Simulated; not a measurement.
# The substitutional impurity K_Mg in MgO (Fm-3m) at charge 0

How does the lattice of MgO (Fm-3m) respond to K_Mg at charge 0, and which states lie at the filling edge? The model is a cell of 54 host atoms with 1 Mg taken out and 1 K put in.

Program: an electronic-structure code. Level of theory: plane-wave PAW DFT, r2SCAN; relaxation and single points of a defect supercell. Results are calculated unless marked as measured.

## 1. Starting point

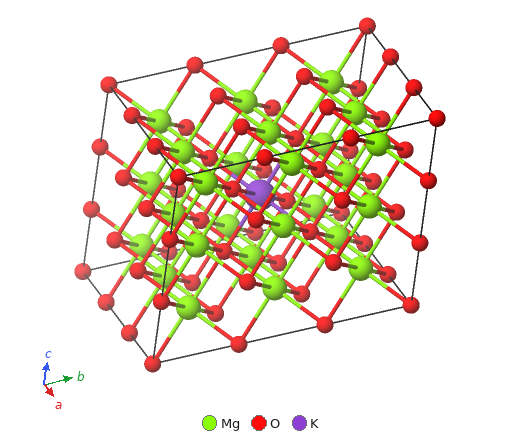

The cell as given, slightly off an axis (magnesium green, oxygen red, potassium purple). Bonds to atoms that aren't drawn are left out. Some periodic images of atoms are drawn too.

The cell holds 54 atoms: 26 Mg, 27 O and 1 K. Cell: a = 8.925 Å, b = 8.925 Å, c = 8.925 Å, α = 60.0°, β = 60.0°, γ = 60.0°. It derives from MgO (space group Fm-3m). Nearest the centre at fractional (0.667, 0.667, 0.333): K51 at 0.00 Å, O28 at 2.10 Å, O44 at 2.10 Å, O32 at 2.10 Å, O34 at 2.10 Å, O46 at 2.10 Å, O50 at 2.10 Å, Mg9 at 2.98 Å.

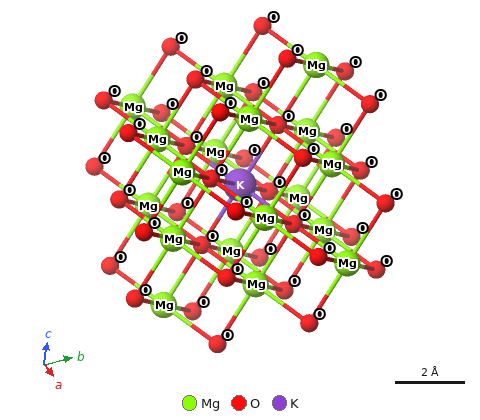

The atoms within 5 Å of the centre.

Coordinates:

```xyz
54
Lattice="0.0000 6.3112 6.3112 6.3112 0.0000 6.3112 6.3112 6.3112 0.0000" Properties=species:S:1:pos:R:3 pbc="T T T"
Mg    0.0000    0.0000    0.0000
O     2.1037    2.1037    2.1037
Mg    2.1037    2.1037    0.0000
O     4.2075    4.2075    2.1037
Mg    4.2075    4.2075    0.0000
O     6.3112    6.3112    2.1037
Mg    2.1037    0.0000    2.1037
O     4.2075    2.1037    4.2075
Mg    4.2075    2.1037    2.1037
O     6.3112    4.2075    4.2075
Mg    6.3112    4.2075    2.1037
O     8.4150    6.3112    4.2075
Mg    4.2075    0.0000    4.2075
O     6.3112    2.1037    6.3112
Mg    6.3112    2.1037    4.2075
O     8.4150    4.2075    6.3112
Mg    8.4150    4.2075    4.2075
O    10.5187    6.3112    6.3112
Mg    0.0000    2.1037    2.1037
O     2.1037    4.2075    4.2075
Mg    2.1037    4.2075    2.1037
O     4.2075    6.3112    4.2075
Mg    4.2075    6.3112    2.1037
O     6.3112    8.4150    4.2075
Mg    2.1037    2.1037    4.2075
O     4.2075    4.2075    6.3112
Mg    4.2075    4.2075    4.2075
O     6.3112    6.3112    6.3112
Mg    6.3112    6.3112    4.2075
O     8.4150    8.4150    6.3112
Mg    4.2075    2.1037    6.3112
O     6.3112    4.2075    8.4150
Mg    6.3112    4.2075    6.3112
O     8.4150    6.3112    8.4150
Mg    8.4150    6.3112    6.3112
O    10.5187    8.4150    8.4150
Mg    0.0000    4.2075    4.2075
O     2.1037    6.3112    6.3112
Mg    2.1037    6.3112    4.2075
O     4.2075    8.4150    6.3112
Mg    4.2075    8.4150    4.2075
O     6.3112   10.5187    6.3112
Mg    2.1037    4.2075    6.3112
O     4.2075    6.3112    8.4150
Mg    4.2075    6.3112    6.3112
O     6.3112    8.4150    8.4150
Mg    6.3112    8.4150    6.3112
O     8.4150   10.5187    8.4150
Mg    4.2075    4.2075    8.4150
O     6.3112    6.3112   10.5187
K     6.3112    6.3112    8.4150
O     8.4150    8.4150   10.5187
Mg    8.4150    8.4150    8.4150
O    10.5187   10.5187   10.5187
```

Known beforehand: the electronic dielectric constant, 3.24, and the static one, 10.37, from a response run on this crystal (DFPT, PBEsol) at that run's own cell.

The cell's shortest repeat is 8.9 Å.

The total moment is held at 1 μB.

## 2. Relaxing the atoms, r2SCAN

Each atom starts 0.05 Å or so off its site in a random direction: a symmetric start keeps its symmetry, and would miss off-centre moves and Jahn–Teller distortions. Forces are taken at one point at (¼, ¼, ¼). The electron count is odd, so at least one spin is unpaired; this run locks the moment at 1 μB.

Contents of q0_M1.relax/input.yaml:

```yaml
crystal:
  lattice:
    - [0.0, 2.10374764, 2.10374764]
    - [2.10374764, 0.0, 2.10374764]
    - [2.10374764, 2.10374764, 0.0]
  atoms:
    - { symbol: Mg, position: [0.0, 0.0, 0.0] }
    - { symbol: O, position: [0.5, 0.5, 0.5] }
  supercell: [3, 3, 3]
  defects: [{ substitution: { at: 50, symbol: K } }]
basis:
  ecutwfc: 500
  xc_grid: 2
hamiltonian:
  xc: r2scan
  pseudopotentials: { kind: paw, paw: { folder: soft_1 } }
kpoints:
  mp_grid: { grid: [1, 1, 1], shift: [0.25, 0.25, 0.25] }
magnetization:
  spin_polarized: true
  initial_magnetization: 1
  spin_locking: { lock_magnetization: hard }
scf:
  occupations: { method: fixed }
  max_iter: 80
output:
  forces: true
  charged_corrections: { epsilon: 3.24, static_epsilon: 10.37 }
relax:
  f_tol: 0.02
  max_steps: 80
  random_displacement: { amplitude: 0.05, seed: 2224 }
checkpoint:
  write: "../q0_M1.relax.run"
  compress: false
  write_wavefunctions: true
  write_every: 100000
```

Started as:

```bash
$ dft run input.yaml --threads 4 --pin off --max-ram 7536MiB --backend cpu --events-out ev --progress --plain --runs-dir out
```

Numbers of over 12 decimals in the logs are rounded to 6 here.

The program printed:

```text
[... repeated set-up lines and file paths are left out, and long positions are rounded to six places ...]
Warning: This run holds its total moment fixed (magnetization.spin_locking.lock_magnetization: hard) and mixes its density by anderson or broyden (scf.mixing.algorithm, typed or taken by auto). [...]
Engine: dft, aarch64-unknown-linux-gnu
Pseudopotentials: kind: paw
Pseudopotential: Mg, paw, valence charge 10, recommended cutoff 500 eV (meta_gga), soft_1/Mg.paw
Pseudopotential: O, paw, valence charge 6, recommended cutoff 500 eV (meta_gga), soft_1/O.paw
Pseudopotential: K, paw, valence charge 9, recommended cutoff 500 eV (meta_gga), soft_1/K.paw
Functional definition: r2SCAN
  parameter k0 = 0.174
  parameter k1 = 0.065
  parameter a1 = 4.9479
  exchange = r2scan_x(k0 = k0, k1 = k1, a1 = a1)
  correlation = r2scan_c
Crystal: 54 atoms, lattice volume = 502.776 Å³
Basis set: ecut = 500 eV, 12675 PW (Γ), exchange–correlation on 144×144×144 points (8 copies of the dense FFT grid, shifted against one another)
Bands: 270, of which v1, the nominal top of the filled ones, is band 216 counted from 1 (215 counted from 0)
Symmetry: 1 space group operations
k-points: 1
Non-local potential: Mg, projectors of the file, l = 0: 3, l = 1: 2, l = 2: 1
Non-local potential: O, projectors of the file, l = 0: 2, l = 1: 2, l = 2: 1
Non-local potential: K, projectors of the file, l = 0: 3, l = 1: 2, l = 2: 2
PAW form: soft (Blöchl's): semilocal exchange-correlation on the pseudo side does not see the compensation charge
PAW frozen core: Mg, regenerated for the run's functional (the file was generated under x = pbe(κ = 0.804, μ = 0.219515), c = pbe(β = 0.066725))
PAW frozen core: O, regenerated for the run's functional (the file was generated under x = pbe(κ = 0.804, μ = 0.219515), c = pbe(β = 0.066725))
PAW frozen core: K, regenerated for the run's functional (the file was generated under x = pbe(κ = 0.804, μ = 0.219515), c = pbe(β = 0.066725))
PAW one-centre angular grid: Mg, 302 points (default); XC on 224 Gauss nodes
PAW one-centre angular grid: O, 302 points (default); XC on 160 Gauss nodes
PAW one-centre angular grid: K, 302 points (default); XC on 160 Gauss nodes
Initial density: superposition of atomic densities (chi_scale 0.1, normalization cell, long waves kept (reshape's long-wave potential 0.04 eV rms))
Starting moments: Σ|m| = 1 μB on 54 of 54 sites
Initial wavefunctions: pseudopotential atomic-orbital guess
Functional: x = r2scan, c = r2scan; τ floored in thin density (d = 2e-4 eV/Å³)
SCF iter   1: F=—  HF=-67049.739539 eV  |F-HF|=—  |Δ(HF+E_count)|=         —  Δρ=4.29e-2 (↑3.89e-2 ↓4.29e-2)  dr2=2.36e1  dr2_τ=5.37e-1  dr2_m=1.01e-1  M=1.000 μB ∫|m|=1.042 μB  β_m=1.20  ethr=3.10e-3  ⟨swp⟩=5.0  Hψ=1550  notcnv=0  defer=104
preconditioner: auto → Resta (q_TF=auto, 2.659 Å⁻¹)  ε∞=3.1  [insulator: Δε(μ)=0.020 eV  Ē_g=17.133 eV  n_scr=168 (ndim 8)  ℏωp=24.6 eV  f_vac=0.000  ε∞_Penn≈3.1]
spin=Collinear: Resta preconditioning applied to the charge; magnetization (m = ρ↑ − ρ↓) channel mixes plain (no charge-response kernel on spin).
SCF iter   2: F=—  HF=-67054.318593 eV  |F-HF|=—  |Δ(HF+E_count)|=    4.58e0  Δρ=3.03e-2 (↑2.85e-2 ↓3.03e-2)  dr2=1.06e1  dr2_τ=1.22e-1  dr2_m=2.82e-1  M=1.000 μB ∫|m|=1.192 μB  β_m=1.20  ethr=3.10e-3  ⟨swp⟩=3.0  Hψ=994  notcnv=0  defer=102  κ⁻¹=1.0e0(r=1)
SCF iter   3: F=—  HF=-67056.603381 eV  |F-HF|=—  |Δ(HF+E_count)|=    2.28e0  Δρ=1.75e-2 (↑1.75e-2 ↓1.73e-2)  dr2=3.92e0  dr2_τ=5.02e-2  dr2_m=4.22e-2  M=1.000 μB ∫|m|=1.201 μB  β_m=1.20  ethr=2.45e-3  ⟨swp⟩=2.0  Hψ=647  notcnv=0  defer=105  κ⁻¹=3.1e-1(r=2)
SCF iter   4: F=—  HF=-67058.907925 eV  |F-HF|=—  |Δ(HF+E_count)|=    2.30e0  Δρ=2.14e-2 (↑6.54e-3 ↓2.14e-2)  dr2=2.91e0  dr2_τ=7.13e-2  dr2_m=4.71e-1  M=1.000 μB ∫|m|=1.283 μB  β_m=1.20  ethr=9.09e-4  ⟨swp⟩=2.0  Hψ=958  notcnv=0  defer=105  κ⁻¹=1.1e-1(r=3)
SCF iter   5: F=—  HF=-67058.919665 eV  |F-HF|=—  |Δ(HF+E_count)|=   1.17e-2  Δρ=1.64e-2 (↑6.10e-3 ↓1.64e-2)  dr2=2.02e0  dr2_τ=3.86e-2  dr2_m=2.25e-1  M=1.000 μB ∫|m|=1.254 μB  β_m=1.20  ethr=6.75e-4  ⟨swp⟩=2.0  Hψ=450  notcnv=0  defer=105  κ⁻¹=1.8e-2(r=4)
SCF iter   6: F=—  HF=-67058.945145 eV  |F-HF|=—  |Δ(HF+E_count)|=   2.55e-2  Δρ=1.12e-2 (↑4.72e-3 ↓1.12e-2)  dr2=1.10e0  dr2_τ=1.53e-2  dr2_m=9.22e-2  M=1.000 μB ∫|m|=1.203 μB  β_m=1.20  ethr=4.69e-4  ⟨swp⟩=2.0  Hψ=623  notcnv=0  defer=105  κ⁻¹=2.4e-3(r=5)
SCF iter   7: F=—  HF=-67059.023901 eV  |F-HF|=—  |Δ(HF+E_count)|=   7.88e-2  Δρ=1.86e-2 (↑4.54e-3 ↓1.86e-2)  dr2=2.07e0  dr2_τ=4.95e-2  dr2_m=4.00e-1  M=1.000 μB ∫|m|=1.239 μB  β_m=1.20  ethr=2.55e-4  ⟨swp⟩=2.0  Hψ=601  notcnv=0  defer=105  κ⁻¹=2.3e-3(r=6)
SCF iter   8: F=—  HF=-67059.262254 eV  |F-HF|=—  |Δ(HF+E_count)|=   2.38e-1  Δρ=1.79e-2 (↑2.61e-3 ↓1.79e-2)  dr2=1.87e0  dr2_τ=4.28e-2  dr2_m=3.64e-1  M=1.000 μB ∫|m|=1.219 μB  β_m=1.20  ethr=2.55e-4  ⟨swp⟩=2.0  Hψ=689  notcnv=0  defer=105  κ⁻¹=1.4e-3(r=7)
SCF iter   9: F=—  HF=-67059.161282 eV  |F-HF|=—  |Δ(HF+E_count)|=   1.01e-1  Δρ=9.93e-3 (↑2.12e-3 ↓9.93e-3)  dr2=5.98e-1  dr2_τ=1.23e-2  dr2_m=1.09e-1  M=1.000 μB ∫|m|=1.179 μB  β_m=1.20  ethr=2.55e-4  ⟨swp⟩=2.0  Hψ=570  notcnv=0  defer=105  κ⁻¹=1.2e-3(r=8)
SCF iter  10: F=—  HF=-67059.145968 eV  |F-HF|=—  |Δ(HF+E_count)|=   1.53e-2  Δρ=6.33e-3 (↑1.41e-3 ↓6.33e-3)  dr2=2.56e-1  dr2_τ=4.68e-3  dr2_m=4.41e-2  M=1.000 μB ∫|m|=1.160 μB  β_m=1.20  ethr=1.39e-4  ⟨swp⟩=2.0  Hψ=516  notcnv=0  defer=105  κ⁻¹=8.0e-4(r=8)
SCF iter  11: F=—  HF=-67059.168590 eV  |F-HF|=—  |Δ(HF+E_count)|=   2.26e-2  Δρ=1.31e-2 (↑8.76e-4 ↓1.31e-2)  dr2=1.03e0  dr2_τ=1.96e-2  dr2_m=1.98e-1  M=1.000 μB ∫|m|=1.191 μB  β_m=1.20  ethr=5.94e-5  ⟨swp⟩=2.0  Hψ=571  notcnv=0  defer=105  κ⁻¹=5.2e-4(r=8)
SCF iter  12: F=—  HF=-67059.153461 eV  |F-HF|=—  |Δ(HF+E_count)|=   1.51e-2  Δρ=5.17e-3 (↑4.88e-4 ↓5.17e-3)  dr2=1.63e-1  dr2_τ=2.91e-3  dr2_m=3.07e-2  M=1.000 μB ∫|m|=1.149 μB  β_m=1.20  ethr=5.94e-5  ⟨swp⟩=2.0  Hψ=498  notcnv=0  defer=105  κ⁻¹=4.0e-4(r=8)
SCF iter  13: F=—  HF=-67059.152099 eV  |F-HF|=—  |Δ(HF+E_count)|=   1.36e-3  Δρ=4.97e-3 (↑2.99e-4 ↓4.97e-3)  dr2=1.52e-1  dr2_τ=2.85e-3  dr2_m=2.85e-2  M=1.000 μB ∫|m|=1.152 μB  β_m=1.20  ethr=3.78e-5  ⟨swp⟩=1.0  Hψ=576  notcnv=0  defer=99  κ⁻¹=1.3e-4(r=8)
SCF iter  14: F=—  HF=-67059.151533 eV  |F-HF|=—  |Δ(HF+E_count)|=   5.66e-4  Δρ=3.15e-3 (↑1.77e-4 ↓3.15e-3)  dr2=5.91e-2  dr2_τ=1.11e-3  dr2_m=1.12e-2  M=1.000 μB ∫|m|=1.144 μB  β_m=1.20  ethr=3.52e-5  ⟨swp⟩=1.0  Hψ=447  notcnv=0  defer=94  κ⁻¹=6.6e-5(r=8)
[...]
SCF iter   6: F=—  HF=-67061.931505 eV  |F-HF|=—  |Δ(HF+E_count)|=   2.84e-5  Δρ=7.33e-4 (↑1.27e-4 ↓7.33e-4)  dr2=3.08e-3  dr2_τ=5.98e-5  dr2_m=6.13e-4  M=1.000 μB ∫|m|=1.163 μB  β_m=1.20  ethr=3.84e-7  ⟨swp⟩=1.5  Hψ=535  notcnv=0  defer=94  κ⁻¹=9.4e-4(r=5)
SCF iter   7: F=—  HF=-67061.931480 eV  |F-HF|=—  |Δ(HF+E_count)|=   2.51e-5  Δρ=2.07e-4 (↑7.50e-5 ↓2.07e-4)  dr2=3.01e-4  dr2_τ=6.41e-6  dr2_m=4.63e-5  M=1.000 μB ∫|m|=1.163 μB  β_m=1.20  ethr=3.84e-7  ⟨swp⟩=2.0  Hψ=560  notcnv=0  defer=94  κ⁻¹=3.0e-4(r=6)
SCF iter   8: F=—  HF=-67061.931501 eV  |F-HF|=—  |Δ(HF+E_count)|=   2.10e-5  Δρ=4.63e-5 (↑2.44e-5 ↓4.63e-5)  dr2=1.54e-5  dr2_τ=2.53e-7  dr2_m=1.71e-6  M=1.000 μB ∫|m|=1.163 μB  β_m=1.20  ethr=6.99e-8  ⟨swp⟩=2.0  Hψ=609  notcnv=0  defer=94  κ⁻¹=1.0e-4(r=7)
SCF iter   9: F=—  HF=-67061.932085 eV  |F-HF|=—  |Δ(HF+E_count)|=   5.85e-4  Δρ=2.36e-5 (↑1.62e-5 ↓2.36e-5)  dr2=4.60e-6  dr2_τ=7.65e-8  dr2_m=2.85e-7  M=1.000 μB ∫|m|=1.163 μB  β_m=1.20  ethr=3.58e-9  ⟨swp⟩=2.0  Hψ=559  notcnv=0  defer=94  κ⁻¹=3.9e-5(r=8)
SCF iter  10: F=—  HF=-67061.932086 eV  |F-HF|=—  |Δ(HF+E_count)|=   9.55e-7  Δρ=1.08e-5 (↑7.52e-6 ↓1.08e-5)  dr2=9.70e-7  dr2_τ=1.78e-8  dr2_m=6.40e-8  M=1.000 μB ∫|m|=1.163 μB  β_m=1.20  ethr=1.07e-9  ⟨swp⟩=2.0  Hψ=599  notcnv=0  defer=94  κ⁻¹=1.1e-5(r=8)
SCF iter  11: F=—  HF=-67061.932087 eV  |F-HF|=—  |Δ(HF+E_count)|=   2.45e-7  Δρ=5.19e-6 (↑2.63e-6 ↓5.19e-6)  dr2=1.96e-7  dr2_τ=5.01e-9  dr2_m=2.66e-8  M=1.000 μB ∫|m|=1.163 μB  β_m=1.20  ethr=2.25e-10  ⟨swp⟩=2.0  Hψ=644  notcnv=0  defer=94  κ⁻¹=5.8e-6(r=8)
SCF iter  12: F=—  HF=-67061.932087 eV  |F-HF|=—  |Δ(HF+E_count)|=   2.43e-8  Δρ=2.46e-6 (↑1.66e-6 ↓2.46e-6)  dr2=4.63e-8  dr2_τ=1.11e-9  dr2_m=2.76e-9  M=1.000 μB ∫|m|=1.163 μB  β_m=1.20  ethr=2.32e-11  ⟨swp⟩=3.0  Hψ=1286  notcnv=0  κ⁻¹=1.8e-6(r=8)
SCF iter  13: F=—  HF=-67061.932087 eV  |F-HF|=—  |Δ(HF+E_count)|=   1.55e-8  Δρ=1.61e-6 (↑1.15e-6 ↓1.61e-6)  dr2=1.98e-8  dr2_τ=4.63e-10  dr2_m=1.39e-9  M=1.000 μB ∫|m|=1.163 μB  β_m=1.20  ethr=1.07e-11  ⟨swp⟩=3.0  Hψ=1024  notcnv=0  κ⁻¹=1.2e-6(r=8)
SCF iter  14: F=-67061.932087 eV  HF=-67061.932087 eV  |F-HF|=3.78e-9  |Δ(HF+E_count)|=   7.28e-9  Δρ=9.70e-7 (↑7.77e-7 ↓9.70e-7)  dr2=6.78e-9  dr2_τ=1.59e-10  dr2_m=4.04e-10  M=1.000 μB ∫|m|=1.163 μB  ethr=4.58e-12  ⟨swp⟩=2.0  Hψ=979  notcnv=0
SCF 7 converged in 14 iterations: F = -67061.932087 eV  dr2 = 6.78e-9
relax step   7: F+E_penalty+E_count = -67061.93208666 eV  Δ(F+E_penalty+E_count) = -7.775e-4 eV  max|allowed force component| = 1.092e-2 eV/Å  Δτ_max = 0.0041 Å  (14 SCF iters, accepted)
NSCF: frozen V_eff on 1 k-points
the band table was solved once a step of the walk had ended and its energy, with any forces and stress, was formed, with the checks that follow a solve (2230 applications of the Hamiltonian). They found nothing against the state; [...]
iter 1 solved again at ethr=1.56e-12 eV; its pass at ethr=3.10e-3 eV (dr2=6.70e-9 eV) is discarded
SCF iter   1: F=—  HF=-67061.932087 eV  |F-HF|=—  |Δ(HF+E_count)|=         —  Δρ=9.70e-7 (↑7.77e-7 ↓9.70e-7)  dr2=6.81e-9  dr2_τ=1.59e-10  dr2_m=3.99e-10  M=1.000 μB ∫|m|=1.163 μB  β_m=1.20  ethr=1.56e-12  ⟨swp⟩=2.0  Hψ=1678  notcnv=0
SCF iter   2: F=-67061.932087 eV  HF=-67061.932087 eV  |F-HF|=2.17e-9  |Δ(HF+E_count)|=   2.30e-9  Δρ=6.47e-7 (↑6.03e-7 ↓6.47e-7)  dr2=3.97e-9  dr2_τ=7.10e-11  dr2_m=1.96e-11  M=1.000 μB ∫|m|=1.163 μB  ethr=1.56e-12  ⟨swp⟩=2.0  Hψ=979  notcnv=0
SCF 8 converged in 2 iterations: F = -67061.932087 eV  dr2 = 3.97e-9
NSCF: frozen V_eff on 1 k-points
the band table was solved once a step of the walk had ended and its energy, with any forces and stress, was formed, with the checks that follow a solve (1582 applications of the Hamiltonian). They found nothing against the state; [...]
SCF converged after 2 iterations
Stability not checked: this state was not tested for a lower state beside it, because the mixer in use, unlike msr1, does not test its closes by its own steps (another_mixer; see scf.mixing.algorithm and scf.lower_state_search)
Magnetization: 1.0000 μB (216.0000 up, 215.0000 down)
Absolute magnetization: 1.1615 μB (∫|ρ↑−ρ↓|, with the PAW one-centre terms)
Spin contamination: 0.0017 ħ² per cell (⟨S²⟩ above its minimum at these occupations)
Per-site moments (μB) at R_I (Å): [(0.000256212, 0.800599), (0.048332, 0.864111), (-0.00027171, 0.865391), [... 51 left out ...]
Free energy (F): -67061.932087 eV
Harris-Foulkes:  -67061.932087 eV  (|F-HF|=2.17e-9)
Internal energy: -67061.932087 eV  (E = F + TS)
E sigma→0 (E₀):  -67061.932087 eV
Fermi energy:    7.991625 (↑ 7.879252, ↓ 7.991625) eV
--- Per-component energies (eV) ---
  E_band       = -8113.165018
  E_kinetic    = 6804.172888
  E_local      = -44731.688217  (includes V_loc(G=0)·N_el)
  E_nonlocal   = 6481.299865
  E_hartree    = 14911.805442
  E_xc         = -2777.291738
  E_vxc        = -3993.289988  (∫ρ·V_xc dr)
  E_paw        = -13152.726012  (= ΣΔE_a)
  E_vpaw       = -2750.597711  (= ΣTr[D̂ρ^β])
  E_aug_tail   = 0.007211  (compensation charges beyond the density's cutoff)
  E_vtau       = 253.319816  (kinetic-family band-sum trace: ∫τ·v_τ [+ j·A + Jᵃ·Aᵃ] dr)
  E_ewald      = -34595.771521
  E_core_change = -1.740005  (= ΣΔE_core)
  E_smearing   = -0.000000  (= −TS)
  E_closure    = 0.000000  (closes the sum)
  Σ components = -67061.932087   (vs F -67061.932087, Δ=0.00e0)
--- Forces (eV/Å), atoms counted from 1 ---
  atom   1  Mg     0.00322048    -0.00476717    -0.00244139
  atom   2  O      0.00341156    -0.00136325     0.00289061
  [... 25 atoms left out ...]
  atom  28  O     -0.00365271     0.01142975     0.00067439
  [... 3 atoms left out ...]
  atom  32  O      0.00364372    -0.00220823    -0.00280938
  [... 1 atom left out ...]
  atom  34  O      0.00509668    -0.00048925     0.00808074
  atom  35  Mg    -0.00023640    -0.00121542    -0.00208876
  [... 8 atoms left out ...]
  atom  44  O     -0.00272865    -0.00537423     0.00132579
  [... 1 atom left out ...]
  atom  46  O      0.00589816     0.00267981    -0.00655113
  atom  47  Mg    -0.00024351    -0.00570560     0.00803700
  [... 2 atoms left out ...]
  atom  50  O     -0.00359225     0.00253141    -0.00015620
  atom  51  K     -0.00248134    -0.00335812     0.00245557
  [... 1 atom left out ...]
  atom  53  Mg    -0.00492987    -0.00043300     0.00321369
  [... 1 atom left out ...]
  max |Σ_I F_I| component: 2.76e-2 eV/Å
--- Band table (eV) ---
  k-point 0 ↑: bands = ["-67.1814", "-67.1795", "-67.1788", "-67.1776", [... 262 left out ...] "21.5807", "21.5921", "21.6577", "21.6875"]
  k-point 0 ↓: bands = ["-67.1819", "-67.1800", "-67.1793", "-67.1781", [... 262 left out ...] "21.6104", "21.6294", "21.6814", "21.7237"]
--- Relaxed structure (7 steps of the walk, 5 accepted, 0 SCFs on fresh bases) ---
  F+E_penalty+E_count = -67061.93208666 eV   max|allowed force component| = 1.092e-2 eV/Å
  atoms:
    - { symbol: Mg, position: [0.003048, 0.003316, -0.002222] }
    - { symbol: O, position: [0.166900, 0.167400, 0.166479] }
    [... 25 atoms left out ...]
    - { symbol: O, position: [0.483875, 0.485590, 0.516346] }
    [... 3 atoms left out ...]
    - { symbol: O, position: [0.484268, 0.849586, 0.152113] }
    [... 1 atom left out ...]
    - { symbol: O, position: [0.484267, 0.847885, 0.514870] }
    - { symbol: Mg, position: [0.332577, 0.665947, 0.667839] }
    [... 8 atoms left out ...]
    - { symbol: O, position: [0.850773, 0.485305, 0.152256] }
    [... 1 atom left out ...]
    - { symbol: O, position: [0.851151, 0.483791, 0.514568] }
    - { symbol: Mg, position: [0.667509, 0.331728, 0.668426] }
    [... 2 atoms left out ...]
    - { symbol: O, position: [0.850822, 0.848031, 0.150584] }
    - { symbol: K, position: [0.667524, 0.666586, 0.333602] }
    [... 1 atom left out ...]
    - { symbol: Mg, position: [0.668366, 0.665604, 0.668877] }
    [... 1 atom left out ...]
```

Elapsed: 5.2 min, on 4 threads of Arm Neoverse V1, shared host; peak memory 2.4 GiB.

[end of part 1 of 2]

[Logs are printed without paths, hosts, clocks, repeated set-up lines and the standing remarks that a program may print on its own settings, such as how far it seeks lower states.]

[Hosts, paths, dates, database ids (printed as entryN), source tags and the programs' standing remarks are cut or masked in the printed files.]

[A defect's name tells the site on which it was built; relaxed atoms can leave that site.]

[For some hosts the program warned that the k-mesh of the response run may be too coarse for force constants and the static dielectric constant; such warnings are not shown here.]
